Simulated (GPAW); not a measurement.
# BN: what the settings do to the optical spectrum, part 2 of 2

Aim: to see which settings the spectrum of BN depends on, and what each costs. The cell comes from an older database entry, whose edges can differ from later determinations, mostly by under a per cent.

GPAW 26.7.0; DFT, LDA, plane-wave PAW (GPAW data sets), scalar-relativistic, RPA, optical limit.

So far, electronic dielectric constant ε∞, mean over x, y and z (by symmetry where fewer were run): step 4 (dielectric function, RPA) 4.72.

The database entry behind the starting cell has ideal inner coordinates that were not refined, so it need not match the best structure at ambient conditions.

**7. Scissors of 1 eV (continued)**

The Im ε has structure finer than the step of the table below, so its rows give means over 1 eV, whole bins alone (the curve runs from 0 to 15.0 eV). Peaks (eV: height): base run 10.8: 15.0; scissors of 1 eV 11.8: 15.0.

The runs together. Table of Im ε by photon energy; means over each step:

| photon energy (eV) | base run | scissors of 1 eV |
| --- | --- | --- |
| 1 | 0.00486 | 0.00379 |
| 2 | 0.0102 | 0.00789 |
| 3 | 0.0166 | 0.0126 |
| 4 | 0.0250 | 0.0186 |
| 5 | 0.0372 | 0.0267 |
| 6 | 0.0571 | 0.0386 |
| 7 | 0.0974 | 0.0584 |
| 8 | 0.341 | 0.0986 |
| 9 | 1.64 | 0.342 |
| 10 | 7.85 | 1.64 |
| 11 | 13.0 | 7.85 |
| 12 | 10.5 | 13.0 |
| 13 | 7.54 | 10.5 |
| 14 | 7.36 | 7.55 |

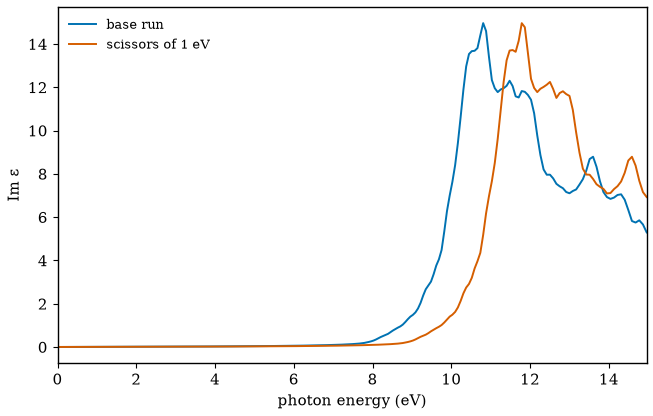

Im ε, plotted against photon energy.

ε∞ along x goes from 4.66 to 4.39 and the main peak goes from 10.8 to 11.8 eV, at about the same cost with the bands' step included (this step alone took 8.8 s, against 8.6 s). The two runs hold different numbers of directions, so their times don't compare closely.

**8. Tetrahedron sum**

Another way to do the sum over the zone.

df.py reads:

```python
from gpaw.response.df import DielectricFunction

df = DielectricFunction('full.gpw', frequencies={'type': 'nonlinear', 'domega0': 0.03, 'omega2': 8},
                        ecut=50,
                        eta=0.1,
                        nbands=23,
                        integrationmode='tetrahedron integration',
                        txt='df.txt')
for direction in ['x']:
    df.get_dielectric_function(xc='RPA', direction=direction, filename=f'df_{direction}.csv')
```

Run with:

```console
OMP_NUM_THREADS=1 python df.py
```

Numbers of over 12 decimals in the logs are rounded to 6 here.

The program printed:

```text
Using integrator: TetrahedronIntegrator
NonLinearFrequencyDescriptor(from 0.000 to 56.140 eV, 480 points)
Nonperiodic BCs:  [False False False]
Using integrator: TetrahedronIntegrator
NonLinearFrequencyDescriptor(from 0.000 to 56.140 eV, 480 points)
Nonperiodic BCs:  [False False False]

Calculating chi0 body with:
    Ground state adapter containing:
    Number of spins: 1
    Number of kpoints: 3888
    Number of irreducible kpoints: 394
    Number of completely occupied states: 8
    Number of partially occupied states: 8

    Linear response parametrization:
[...]
394 groups of equivalent kpoints. 89.866255% reduction.

Calculating chi0 optical extensions with:
    Ground state adapter containing:
    Number of spins: 1
    Number of kpoints: 3888
    Number of irreducible kpoints: 394
    Number of completely occupied states: 8
    Number of partially occupied states: 8

    Linear response parametrization:
    Number of frequency points: 480
    Planewave cutoff: 50.0
    Number of bands: 23
    Number of planewaves: 23
    Broadening (eta): 0.1
Integrating chi0 head and wings.

Symmetries of q_c:
    Direct symmetries (Uq -> q): 6
    Indirect symmetries (TUq -> q): 6
In total 12 allowed symmetries.

394 groups of equivalent kpoints. 89.866255% reduction.
```

It took 15 s on 1 thread of Arm Neoverse V2, shared host; peak memory 0.22 GiB.

Numbers from this step:

| Item | Value |
| --- | --- |
| electronic dielectric constant ε∞ along x | 4.617 |
| main peak of Im epsilon, first axis | 10.64 eV |

The tetrahedron sum gives smoother curves; where it departs from the point sum, at least one of the two isn't converged on this mesh.

The runs together. Im ε against photon energy; read off at these points:

| photon energy (eV) | base run | tetrahedron sum |
| --- | --- | --- |
| 0.0 | 0 | 0 |
| 1.0 | 0.00484 | 0.00473 |
| 2.0 | 0.0101 | 0.00990 |
| 3.0 | 0.0165 | 0.0161 |
| 4.0 | 0.0248 | 0.0242 |
| 5.0 | 0.0369 | 0.0358 |
| 6.0 | 0.0564 | 0.0545 |
| 7.0 | 0.0947 | 0.0905 |
| 8.0 | 0.283 | 0.246 |
| 9.0 | 1.45 | 1.32 |
| 10.0 | 7.39 | 7.18 |
| 10.7 | 14.1 | 14.4 |
| 10.8 | 14.9 | 13.6 |
| 11.0 | 12.7 | 12.1 |
| 12.0 | 11.5 | 10.6 |
| 13.0 | 7.10 | 7.40 |
| 13.6 | 8.78 | 7.84 |
| 14.0 | 6.88 | 7.32 |

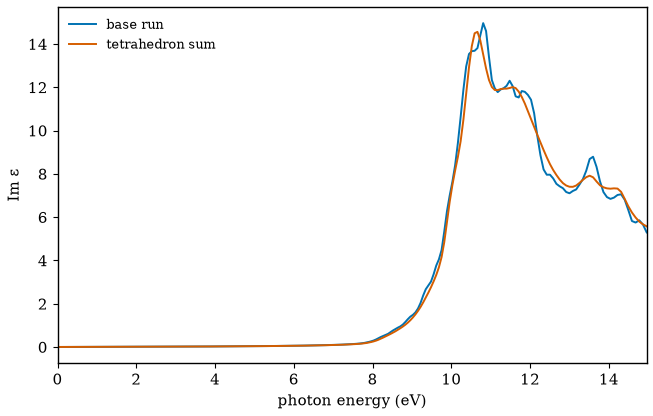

Im ε, plotted against photon energy.

ε∞ along x goes from 4.66 to 4.62 and the main peak goes from 10.8 to 10.6 eV, at about the same cost with the bands' step included (this step alone took 15 s, against 8.6 s). The two runs hold different numbers of directions, so their times don't compare closely.

**9. Runs side by side**

Missteps, static runs and runs along another axis are left out of this table.

Times include the step that made the bands; memory is that of the last step alone.

Times are for 1 thread of Arm Neoverse V2, shared host. The series side by side:

| no. | run | electronic dielectric constant ε∞ along x | main peak of Im epsilon, first axis (eV) | time | memory (GiB) |
| --- | --- | --- | --- | --- | --- |
| 1 | dielectric function, RPA | 4.657 | 10.82 | 68 s | 0.22 |
| 2 | broadening, 0.5 eV | 4.651 | 10.91 | 68 s | 0.22 |
| 3 | scissors of 1 eV | 4.395 | 11.81 | 68 s | 0.22 |
| 4 | tetrahedron sum | 4.617 | 10.64 | 74 s | 0.22 |

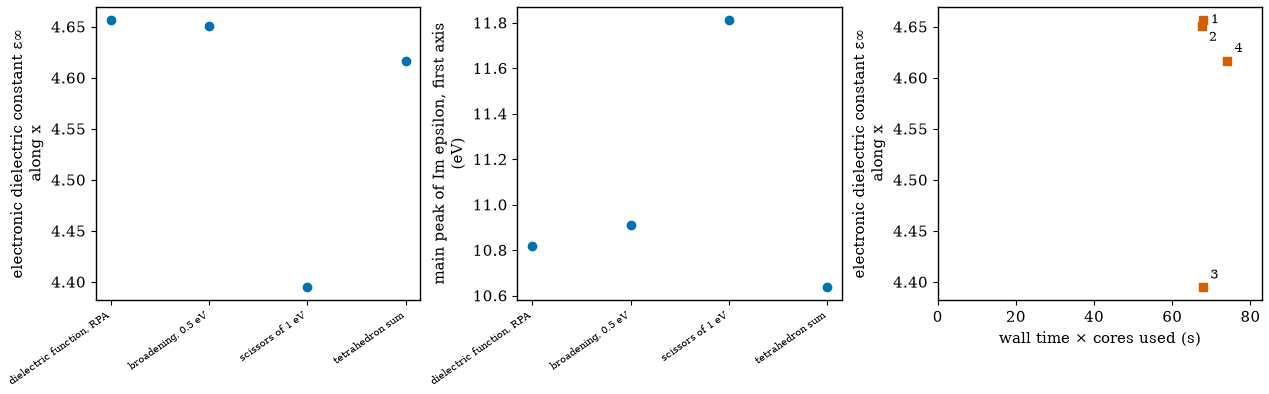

The series as plots; the last panel sets the first result against cost, with the runs numbered as in the table.

**10. What came out**

```json
{"electronic dielectric constant ε∞, mean over x, y and z (by symmetry where fewer were run) (RPA)": "4.72", "main peak of Im epsilon, first axis": "10.8 eV"}
```

In words: ε∞ moves most in “scissors of 1 eV, E ∥ x” (-6 %) and “local-field cutoff, 15 eV, E ∥ z” (+4 %). It changes by under 1 % in “tetrahedron sum, E ∥ x” and “broadening, 0.5 eV, E ∥ x”. On the mesh the gap is 4.53 eV and the least direct gap 7.83 eV, so on this mesh the band edges lie at different points. Across the runs of step 9 the electronic dielectric constant ε∞ along x runs from 4.39 (scissors of 1 eV) to 4.66 (dielectric function, RPA). Excitons and phonon-assisted transitions are missing; LDA gaps are as a rule too small, which pulls the onset down and ε∞ up. The sum runs over mesh points, so small or evenly spaced maxima can still be ripples of the mesh.

[Machine, clock and banner lines and Python warnings are left out of the logs.]

[Logs are printed without paths, hosts, clocks, repeated set-up lines and the standing remarks that a program may print on its own settings, such as how far it seeks lower states.]

[Hosts, paths, dates, database ids (printed as entryN), source tags and the programs' standing remarks are cut or masked in the printed files.]
